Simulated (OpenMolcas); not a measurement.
# Run report: Cr³⁺, multiconfigurational calculation

- system: Cr³⁺, among 6 point charges of −2 e at 2.09 Å, octahedron (Oh), whose field is part of the energies.
- method: state-averaged SS-CASPT2, IPEA shift 0.25, imaginary shift 0.1 hartree, closed shells 3s 3p correlated, active space 3 electrons in the shell 3d, basis ANO-RCC-VDZP, DKH2 scalar Hamiltonian, spin-orbit coupling by RASSI with atomic mean-field integrals (OpenMolcas)

**The input**
```
&GATEWAY
Coord
1

Cr 0.0 0.0 0.0
Basis=ANO-RCC-VDZP
Group=XYZ
NoMove
AngMom=0.0 0.0 0.0
AMFI
XField
3 Angstrom 0
2.090000 0.000000 0.000000 -2.000000
0.000000 2.090000 0.000000 -2.000000
0.000000 0.000000 2.090000 -2.000000
&SEWARD
&RASSCF
FileOrb=start.orb
Symmetry=1
Spin=4
nActEl=3 0 0
Inactive=3 6
Ras2=5 0
CIRoot=10 10 1
SDav=10
CIMx=300
Iter=120 100
PrWF=0.3
OrbListing=Nothing
MaxOrb=0
>>> COPY $Project.JobIph JOB001
&RASSCF
FileOrb=start.orb
Symmetry=1
Spin=2
nActEl=3 0 0
Inactive=3 6
Ras2=5 0
CIRoot=40 40 1
SDav=40
CIMx=300
Iter=120 100
PrWF=0.3
OrbListing=Nothing
MaxOrb=0
>>> COPY $Project.JobIph JOB002
&RASSI
NrOfJobIphs=2 10 40
1 2 3 4 5 6 7 8 9 10
1 2 3 4 5 6 7 8 9 10 11 12 13 14 15 16 17 18 19 20 21 22 23 24 25 26 27
28 29 30 31 32 33 34 35 36 37 38 39 40
IphNames
JOB001
JOB002
EJob
SpinOrbit
DIPRint=1.0
SOCoupling=1000.0
Subsets=2
Property=9
'ANGMOM' 1 'ANGMOM' 2 'ANGMOM' 3 'MLTPL  1' 1 'MLTPL  1' 2 'MLTPL  1' 3
'AMFI' 1 'AMFI' 2 'AMFI' 3
SOProperty=3
'ANGMOM' 1 'ANGMOM' 2 'ANGMOM' 3
>>> COPY JOB001 $Project.JobIph
&CASPT2
Multistate=10 1 2 3 4 5 6 7 8 9 10
NoMult
Frozen=2 3
IPEA=0.25
Imaginary=0.1
MaxIter=60
WThr=0.0 0.3 0.05
PrWF=0.5
NoMix
>>> COPY JOB002 $Project.JobIph
&CASPT2
Multistate=40 1 2 3 4 5 6 7 8 9 10 11 12 13 14 15 16 17 18 19 20 21 22
23 24 25 26 27 28 29 30 31 32 33 34 35 36 37 38 39 40
NoMult
Frozen=2 3
IPEA=0.25
Imaginary=0.1
MaxIter=60
WThr=0.0 0.3 0.05
PrWF=0.5
NoMix
```

The file start.orb holds starting orbitals from an earlier step. A driver script formed the levels outside the program, from RASSI's spin-orbit matrix and the CASPT2 energies (for multi-state variants, the effective Hamiltonian), averaged over the components of each term or state. The log and the time are those of the CASPT2 step.

Run as:
```bash
OMP_NUM_THREADS=1 MOLCAS_MEM=1689 MOLCAS_PROJECT=a pymolcas a.inp > a.log  # once for each step of the input, in one work folder
```

**Output (extracts)**
```
--- CASPT2 ---
Orbital specifications:
      -----------------------

      Symmetry species                           1   2
                                                ag  au
      Frozen orbitals                            2   3
      Inactive orbitals                          1   3
      Active orbitals                            5   0
      Secondary orbitals                         7  13
      Deleted orbitals                           0   0
      Number of basis functions                 15  19
Type of calculation                        SS-CASPT2
      Fock operator                              state-specific
      IPEA shift                                 0.25
      Real shift                                 0.00
      Imaginary shift                            0.10
      The input orbitals will be transformed to quasi-canonical
Reference energy:       -1056.8996014871
      E2 (Non-variational):      -0.2569541245
      Shift correction:          -0.0000820274
      E2 (Variational):          -0.2570361519
      Total energy:           -1057.1566376390
      Residual norm:              0.0000004570
      Reference weight:           0.95887
      Contributions to the CASPT2 correlation energy
      Active & Virtual Only:         -0.0166932346
      One Inactive Excited:          -0.1116362705
      Two Inactive Excited:          -0.1286246195
Reference energy:       -1056.8813005481
      E2 (Non-variational):      -0.2562258521
      Shift correction:          -0.0000808749
      E2 (Variational):          -0.2563067270
      Total energy:           -1057.1376072750
      Residual norm:              0.0000008857
      Reference weight:           0.95903
      Contributions to the CASPT2 correlation energy
      Active & Virtual Only:         -0.0161518623
      One Inactive Excited:          -0.1115835793
      Two Inactive Excited:          -0.1284904105
::    CASPT2 Root  1     Total energy:  -1057.15663764
::    CASPT2 Root  2     Total energy:  -1057.13760728
::    CASPT2 Root  3     Total energy:  -1057.13736484
::    CASPT2 Root  4     Total energy:  -1057.13706160
::    CASPT2 Root  5     Total energy:  -1057.12274811
::    CASPT2 Root  6     Total energy:  -1057.12245228
::    CASPT2 Root  7     Total energy:  -1057.12295518
::    CASPT2 Root  8     Total energy:  -1057.06754277
::    CASPT2 Root  9     Total energy:  -1057.06742760
::    CASPT2 Root 10     Total energy:  -1057.06825578
--- CASPT2 ---
Orbital specifications:
      -----------------------

      Symmetry species                           1   2
                                                ag  au
      Frozen orbitals                            2   3
      Inactive orbitals                          1   3
      Active orbitals                            5   0
      Secondary orbitals                         7  13
      Deleted orbitals                           0   0
      Number of basis functions                 15  19
Type of calculation                        SS-CASPT2
      Fock operator                              state-specific
      IPEA shift                                 0.25
      Real shift                                 0.00
      Imaginary shift                            0.10
      The input orbitals will be transformed to quasi-canonical
Reference energy:       -1056.8109534902
      E2 (Non-variational):      -0.2681398114
      Shift correction:          -0.0001015277
      E2 (Variational):          -0.2682413391
      Total energy:           -1057.0791948292
      Residual norm:              0.0000003328
      Reference weight:           0.95506
      Contributions to the CASPT2 correlation energy
      Active & Virtual Only:         -0.0211668770
      One Inactive Excited:          -0.1158896926
      Two Inactive Excited:          -0.1310832419
Reference energy:       -1056.8109534902
      E2 (Non-variational):      -0.2683752002
      Shift correction:          -0.0001017815
      E2 (Variational):          -0.2684769817
      Total energy:           -1057.0794304719
      Residual norm:              0.0000003377
      Reference weight:           0.95499
      Contributions to the CASPT2 correlation energy
      Active & Virtual Only:         -0.0211685193
      One Inactive Excited:          -0.1161216311
      Two Inactive Excited:          -0.1310850498
::    CASPT2 Root  1     Total energy:  -1057.07919483
::    CASPT2 Root  2     Total energy:  -1057.07943047
::    CASPT2 Root  3     Total energy:  -1057.07616155
::    CASPT2 Root  4     Total energy:  -1057.07615786
::    CASPT2 Root  5     Total energy:  -1057.07616090
::    CASPT2 Root  6     Total energy:  -1057.07162332
::    CASPT2 Root  7     Total energy:  -1057.06499077
::    CASPT2 Root  8     Total energy:  -1057.06499940
::    CASPT2 Root  9     Total energy:  -1057.06502307
::    CASPT2 Root 10     Total energy:  -1057.04897329
::    CASPT2 Root 11     Total energy:  -1057.04980068
::    CASPT2 Root 12     Total energy:  -1057.04977806
::    CASPT2 Root 13     Total energy:  -1057.04968488
::    CASPT2 Root 14     Total energy:  -1057.04959465
::    CASPT2 Root 15     Total energy:  -1057.04970438
::    CASPT2 Root 16     Total energy:  -1057.04246911
::    CASPT2 Root 17     Total energy:  -1057.04273537
::    CASPT2 Root 18     Total energy:  -1057.03298441
::    CASPT2 Root 19     Total energy:  -1057.03271734
::    CASPT2 Root 20     Total energy:  -1057.03277174
::    CASPT2 Root 21     Total energy:  -1057.02406653
::    CASPT2 Root 22     Total energy:  -1057.02390619
::    CASPT2 Root 23     Total energy:  -1057.02405118
::    CASPT2 Root 24     Total energy:  -1057.02320809
::    CASPT2 Root 25     Total energy:  -1057.02331890
::    CASPT2 Root 26     Total energy:  -1057.02378457
::    CASPT2 Root 27     Total energy:  -1057.00496409
::    CASPT2 Root 28     Total energy:  -1057.00500835
::    CASPT2 Root 29     Total energy:  -1056.97833511
::    CASPT2 Root 30     Total energy:  -1056.97539686
```

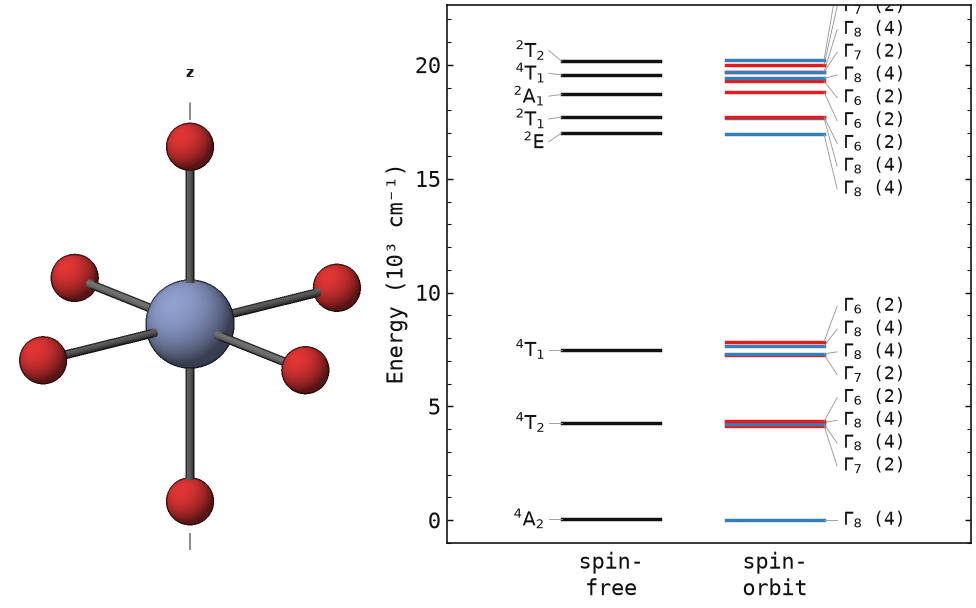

Cr³⁺ (3d³) among 6 point charges of −2 e at 2.09 Å, arranged as: octahedron (Oh), with its levels. Labels give the representation in O, Td, D4 or D3 as the site allows (double group for half-integer spin) where it could be assigned and, in brackets, the degeneracy; spin-free states, where drawn, share the zero of the spin-orbit levels. The ground level is Γ₈, 4-fold degenerate, 100 % from states of spin multiplicity 4. The next level lies at 4,140 cm⁻¹ (Γ₇). The lowest spin-free state is ⁴A₂, from the free-ion F term; of the same spin there follow at 4,230 cm⁻¹ (⁴T₂), 7,440 cm⁻¹ (⁴T₁) and 19,500 cm⁻¹ (⁴T₁) above it.

**Results in brief**

- outcome: converged
- energy of the lowest spin-free term: −1057.15664 hartree
- energy of the lowest spin-orbit level: −1057.15684 hartree
- CASPT2 correlation energy: −0.2570 hartree
- largest spread among components of a term: 181.8 cm⁻¹
- lowest reference weight: 0.948
- hardware: 1 thread of Arm Neoverse V1, 24 GiB of memory available, shared host
- wall time: 3.5 s

**Remarks**

The components of ⁴T1, which symmetry makes degenerate, are split by 182 cm⁻¹ in CASPT2, and those of 9 more by over 50 cm⁻¹. This is an artefact; the levels of such states rest on averages and are uncertain by about as much. Caveats: point charges lack covalency, field too small at true ligand charges.
